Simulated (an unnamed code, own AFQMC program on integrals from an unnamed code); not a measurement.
# ZrHCl₂O (quartet): AFQMC on the coupled-cluster ladder as a fragment species, def2-TZVP, part 2 of 2

unnamed code, Gaussian basis, and an in-house AFQMC program on its integrals; all values are calculated; def2-TZVP, frozen cores.

## (8) B3LYP (unrestricted)

Contents of in.yaml:

```yaml
crystal:
  periodic: [false, false, false]
  atoms:
    - {symbol: O, position_ang: [-0.254903, 0.794978, 1.551027]}
    - {symbol: Zr, position_ang: [0.044607, -0.504502, 0.183973]}
    - {symbol: Cl, position_ang: [1.653529, -2.148600, -0.993242]}
    - {symbol: Cl, position_ang: [-0.863396, -1.876770, -1.808905]}
    - {symbol: H, position_ang: [-0.403837, 1.446894, 2.236047]}
basis:
  gaussian: {orbitals: def2-TZVP}
magnetization: {spin_polarized: true, initial_magnetization: 3}
hamiltonian: {xc: {name: B3LYP}}
```

The run is started by

```console
dft run in.yaml --threads 2 --pin off --events-out ev --progress --plain --max-ram 16640MiB --backend cpu
```

Log:

```text
Functional definition: B3LYP
  name "B3LYP"
  cite "Stephens, Devlin, Chabalowski & Frisch, J. Phys. Chem. 98, 11623 (1994) doi:10.1021/j100096a001"
  cite "Becke, Phys. Rev. A 38, 3098 (1988) doi:10.1103/PhysRevA.38.3098"
  cite "Lee, Yang & Parr, Phys. Rev. B 37, 785 (1988) doi:10.1103/PhysRevB.37.785"
  cite "Vosko, Wilk & Nusair, Can. J. Phys. 58, 1200 (1980) doi:10.1139/p80-159"
  parameter a0 = 0.2
  parameter ax = 0.72
  parameter ac = 0.81
  exchange = (1 - a0 - ax)*slater_x + ax*b88_x + a0*exact_x
  correlation = (1 - ac)*vwn_rpa_c + ac*lyp_c
1076 factors; their error is unknown
mean field evaluation 1: about -28386.3187 eV, gradient 4.5e1 eV
mean field evaluation 2: about -28319.5757 eV, gradient 1.2e2 eV
mean field evaluation 4: about -28393.0282 eV, gradient 6.1e0 eV
mean field evaluation 8: about -28393.1806 eV, gradient 1.4e-1 eV
mean field evaluation 16: about -28393.2595 eV, gradient 3.1e-2 eV
mean field evaluation 32: about -28393.2948 eV, gradient 1.4e-5 eV
mean field -28393.29482723 eV, -1043.4343392344 hartree, gradient 5.3e-6 eV, S^2 3.755896; 6 other end points of the search recorded, 0 dependent functions left out
reference -28393.29509862 eV, -1043.4343492076 hartree; 29, 26 occupied and 122, 125 virtual orbitals, 1076 factors
Total energy: -28393.29509862 eV, -1043.4343492076 hartree
```

Wall time 20 s (2 threads of AMD EPYC 7R13 (Zen 3), shared host); peak memory 6.7 GiB.

From the report: ⟨S²⟩ of the determinant 3.756 (pure quartet: 3.75).

## (9) wB97M-V (unrestricted)

Edit in.yaml of step 8 so:

```diff
@@ -11,2 +11,3 @@
 magnetization: {spin_polarized: true, initial_magnetization: 3}
-hamiltonian: {xc: {name: B3LYP}}
+hamiltonian: {xc: {name: wB97M-V}}
+output: {orbitals: {seedname: orbitals}}
```

Same command.

Log:

```text
Functional definition: wB97M-V
  name "wB97M-V"
  cite "Mardirossian & Head-Gordon, J. Chem. Phys. 144, 214110 (2016) doi:10.1063/1.4952647"
  cite "Becke, J. Chem. Phys. 107, 8554 (1997) doi:10.1063/1.475007"
  cite "Vydrov & Van Voorhis, J. Chem. Phys. 133, 244103 (2010) doi:10.1063/1.3521275"
  # Of w^i u^j: cxij and so on, Table III.
  parameter omega = 0.3/bohr
  parameter cx = 0.15
  parameter cx01 = 1.007
  parameter cx10 = 0.259
  parameter css00 = 0.443
  parameter css04 = -1.437
  parameter css10 = -4.535
  parameter css20 = -3.390
  parameter css43 = 4.278
  parameter cos00 = 1.000
  parameter cos10 = 1.358
  parameter cos20 = 2.924
  parameter cos21 = -8.812
  parameter cos60 = -1.390
  parameter cos61 = 9.142
  parameter b = 6.0
  parameter c = 0.01
  gx(w, u) = 1 - cx + cx01*u + cx10*w
  gss(w, u) = css00 + css04*u^4 + css10*w + css20*w^2 + css43*w^4*u^3
  gos(w, u) = cos00 + cos10*w + (cos20 + cos21*u)*w^2 + (cos60 + cos61*u)*w^6
  exchange = spin_sum(e_x_unif_sr(omega)*gx(b97_w, b97_u_x)) + cx*exact_x_sr(omega) + exact_x_lr(omega)
  correlation = spin_sum(e_c_pw_mod_same_spin*gss(b97_w, b97_u_same))
      + integral(e_c_pw_mod_opposite_spin*gos(b97_w_opposite, b97_u_opposite)) + vv10(b, c)
1073 factors; their error is unknown
223 factors; integrals over basis functions are off by at most 3.1e-5 eV
mean field evaluation 1: about -28382.1801 eV, gradient 3.8e1 eV
mean field evaluation 2: about -28375.2472 eV, gradient 6.0e1 eV
mean field evaluation 4: about -28387.5255 eV, gradient 1.4e0 eV
mean field evaluation 8: about -28387.6163 eV, gradient 1.4e-1 eV
mean field evaluation 16: about -28387.6166 eV, gradient 1.1e-2 eV
mean field evaluation 32: about -28387.6795 eV, gradient 1.1e-5 eV
mean field -28387.67954842 eV, -1043.2279815442 hartree, gradient 6.9e-6 eV, S^2 3.756284; 6 other end points of the search recorded, 0 dependent functions left out
reference -28387.67961443 eV, -1043.2279839699 hartree; 29, 26 occupied and 122, 125 virtual orbitals, 1073 factors
Total energy: -28387.67961443 eV, -1043.2279839699 hartree
```

Run time: 55 s. Hardware: 2 threads of AMD EPYC 7R13 (Zen 3), shared host; peak memory 6.7 GiB.

From the report: ⟨S²⟩ of the determinant 3.756 (pure quartet: 3.75).

## (10) B2PLYP (unrestricted)

Edit in.yaml of step 9 so:

```diff
@@ -11,3 +11,3 @@
 magnetization: {spin_polarized: true, initial_magnetization: 3}
-hamiltonian: {xc: {name: wB97M-V}}
-output: {orbitals: {seedname: orbitals}}
+hamiltonian: {xc: {name: B2PLYP}}
+correlation: {electrons: outside_noble_gas}
```

Same command.

Log:

```text
Functional definition: B2PLYP
  name "B2PLYP"
  cite "Grimme, J. Chem. Phys. 124, 034108 (2006) doi:10.1063/1.2148954"
  cite "Becke, Phys. Rev. A 38, 3098 (1988) doi:10.1103/PhysRevA.38.3098"
  cite "Lee, Yang & Parr, Phys. Rev. B 37, 785 (1988) doi:10.1103/PhysRevB.37.785"
  parameter a = 0.53
  parameter c = 0.27
  exchange = (1 - a)*b88_x + a*exact_x
  correlation = (1 - c)*lyp_c + c*(mp2_os + mp2_ss)
1039 factors; integrals over basis functions are off by at most 1.3e-3 eV
mean field evaluation 1: about -28367.8537 eV, gradient 3.8e1 eV
mean field evaluation 2: about -28367.9907 eV, gradient 3.8e1 eV
mean field evaluation 4: about -28372.8604 eV, gradient 4.5e0 eV
mean field evaluation 8: about -28373.0068 eV, gradient 5.0e-1 eV
mean field evaluation 16: about -28373.0114 eV, gradient 6.4e-3 eV
mean field evaluation 32: about -28373.0601 eV, gradient 2.4e-6 eV
mean field -28373.06013578 eV, -1042.6907280389 hartree, gradient 2.4e-6 eV, S^2 3.763370; 6 other end points of the search recorded, 0 dependent functions left out
15 core orbitals not correlated: weight in the atoms' cores, before any rotation towards them, 0.953 or more for the frozen orbitals, at most 0.037 for the correlated occupied ones
reference -28373.06030543 eV, -1042.6907342734 hartree; 14, 11 occupied and 122, 125 virtual orbitals, 1039 factors
second order -22.65782333 eV of doubles, -0.00000000 eV of singles
Total energy: -28379.17791773 eV, -1042.9155523787 hartree
```

Run time: 25 s. Hardware: 2 threads of AMD EPYC 7R13 (Zen 3), shared host; peak memory 6.7 GiB.

From the report: ⟨S²⟩ of the determinant 3.763 (pure quartet: 3.75).

## (11) Phaseless AFQMC, CISD trial on UHF

It reads the integrals that the CCSD(T) run on this determinant wrote.

The run is started by

```console
afqmc ham --method phaseless --trial cisd --walkers 400 --populations 10 --least-time 60 --time-step 0.005 --steps-per-block 50 --equilibration-blocks 40 --max-blocks 4000 --target-error 0.0003 --factor-cut 1e-05 --start spin_pure --seed 2012 --release-times 0.24,0.48,0.8,1.2 --release-step 0.04 --release-every 5 --taylor-order 6
```

Log:

```text
orbitals 136  electrons 14 11  factors 1002 of 1039
reference energy -1041.11329174 Eh
CCSD correlation -0.71234644 Eh in 17 cycles, weight of the determinant in the CISD state 0.7789
energy of the start -1041.822224 Eh
 block  time / (1/Eh)  mean weight  energy / Eh
     1     0.250  0.9999  -1041.801510
     2     0.500  0.9995  -1041.819793
     3     0.750  1.0003  -1041.833027
     4     1.000  0.9996  -1041.840029
     5     1.250  0.9990  -1041.849217
     6     1.500  0.9989  -1041.845684
     7     1.750  0.9991  -1041.849456
     8     2.000  1.0018  -1041.856542
     9     2.250  0.9996  -1041.859920
    10     2.500  1.0006  -1041.859604
    17     4.250  0.9992  -1041.866863
    25     6.250  1.0020  -1041.853571
    33     8.250  0.9981  -1041.856741
    41    10.250  1.0008  -1041.861323
    49    12.250  1.0003  -1041.850283
    57    14.250  0.9997  -1041.855029
    65    16.250  0.9994  -1041.845764
    73    18.250  0.9982  -1041.851891
    81    20.250  1.0014  -1041.856770
    89    22.250  1.0012  -1041.853539
    97    24.250  0.9985  -1041.860382
   105    26.250  0.9984  -1041.857696
   113    28.250  0.9974  -1041.860638
   121    30.250  1.0007  -1041.851999
   129    32.250  0.9990  -1041.853778
   137    34.250  0.9992  -1041.852679
   145    36.250  1.0014  -1041.852390
   153    38.250  0.9979  -1041.852146
   161    40.250  0.9966  -1041.855251
   169    42.250  1.0013  -1041.863552
   177    44.250  0.9980  -1041.856289
   185    46.250  1.0003  -1041.861351
   193    48.250  1.0002  -1041.858951
   201    50.250  0.9996  -1041.855214
   209    52.250  0.9980  -1041.854629
   217    54.250  1.0011  -1041.855629
   225    56.250  1.0009  -1041.857076
   233    58.250  1.0006  -1041.853715
   241    60.250  0.9992  -1041.856493
   249    62.250  1.0018  -1041.858362
   257    64.250  1.0039  -1041.851962
   265    66.250  0.9998  -1041.851771
   273    68.250  0.9997  -1041.863714
   281    70.250  1.0009  -1041.857797
   289    72.250  1.0015  -1041.860421
   297    74.250  0.9989  -1041.856986
   305    76.250  1.0010  -1041.846122
   313    78.250  0.9996  -1041.854722
   321    80.250  0.9996  -1041.856525
   329    82.250  1.0004  -1041.852963
   337    84.250  1.0001  -1041.853521
   345    86.250  1.0010  -1041.863694
   353    88.250  1.0003  -1041.865799
error from the spread of 10 populations
released: time / (1/Eh)  energy / Eh  error  mean overlap
  0.24  -1041.857495  0.000542  0.9982
  0.48  -1041.858284  0.000678  0.9932
  0.80  -1041.857997  0.000746  0.9946
  1.20  -1041.857533  0.001027  0.9859
energy -1041.856743 +/- 0.000609 Eh
```

Energy -28350.3662 ± 0.0166 eV. Caveats: constraint bias not in the error; error above the target.

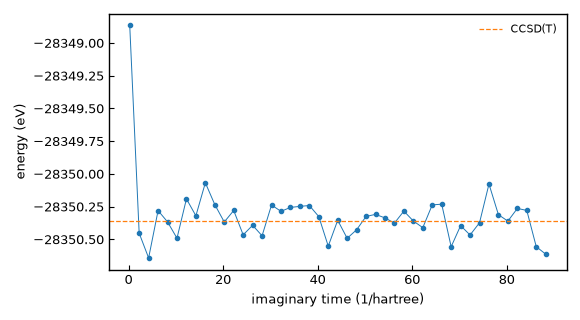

Block energies along the walk.

## (12) AFQMC on the ladder

On the UHF determinant, counted from CCSD(T) (a yardstick, not exact):

```
                                               level  energy (eV)  from CCSD(T) (kcal/mol)  statistical error (kcal/mol)
                                                  HF  -28330.1359                  +466.29                                       
                                                 MP2  -28348.5015                   +42.77                                       
                                                CCSD  -28349.5198                   +19.29                                       
                                             CCSD(T)  -28350.3561                     0.00                                       
Phaseless AFQMC, CISD trial, step 0.005, 400 walkers  -28350.3662                    -0.23                          0.38
```

The functionals' totals stand on their own zeros and serve differences with other points: PBE -28380.031 eV; r2SCAN -28390.142 eV; PBE0 -28381.218 eV; B3LYP -28393.295 eV; wB97M-V -28387.680 eV; B2PLYP -28379.178 eV.

## (13) Results

The summary covers parts 1 to 2.

| quantity | value |
| --- | --- |
| Phaseless AFQMC, CISD trial on UHF from CCSD(T) | -0.23 ± 0.38 kcal/mol |

In words: On UHF the phaseless walk with the CISD trial lies -0.23 kcal/mol from CCSD(T), within three error bars. Error bars are statistical and leave out the constraint, the time step and what remains of the start. Zr carries a core potential, and spin-orbit coupling is left out.
